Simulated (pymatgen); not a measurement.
# EuAl₄RhSi₂ seen with X-rays and with neutrons

EuAl₄RhSi₂, tetragonal, space group P4/mmm (No. 123), a = 4.176 Å and c = 8.289 Å. The two patterns below are simulations from the same structure, for Cu Kα radiation (1.5418 Å) and neutrons of 1.1545 Å (without magnetic scattering). The axis Q = 4π sin θ/λ doesn’t depend on the wavelength, so lines of the same planes stand at the same place.

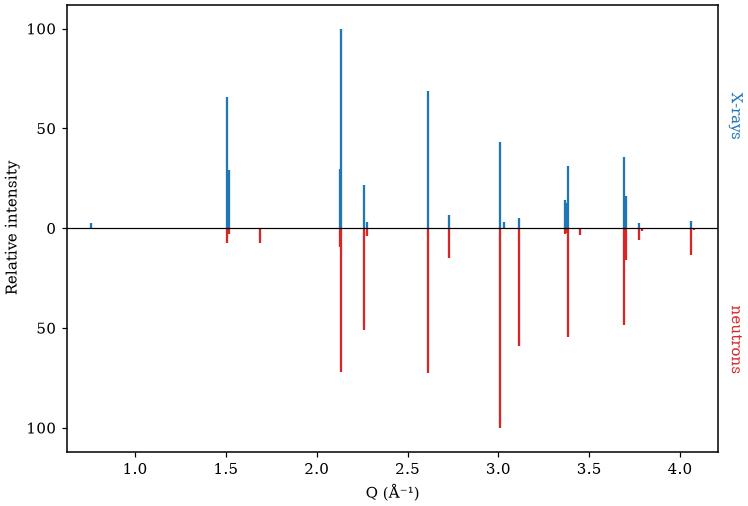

In the range that both cover, (102) (d = 2.942 Å) is the strongest line with X-rays and (200) (d = 2.088 Å) with neutrons. (200) goes from 43 % with X-rays to 100 % with neutrons. (100) goes from 66 % with X-rays to 8 % with neutrons. X-rays scatter from electrons, so Eu with 63 of them outweighs Al with 13, and the atoms' scattering falls off towards high Q. Neutrons scatter from nuclei, without such a fall-off, and with scattering lengths that have nothing to do with the number of electrons: 7.2 fm for Eu, 5.9 fm for Rh, 4.1 fm for Si and 3.4 fm for Al. The X-ray pattern was computed with B factors of 0.8 to 1.1 Å², the neutron pattern with B factors of 0.3 to 0.5 Å². Both patterns are scaled to their strongest line in the range shown; lines under about 2 % are missing.

Wall times of the underlying runs (pymatgen, EuAl4Si2Rh), all on 1 thread of Arm Neoverse V2, shared host:

| run | wall time |
| --- | --- |
| X-ray powder pattern | 1.2 s |
| neutron powder pattern | 1.3 s |
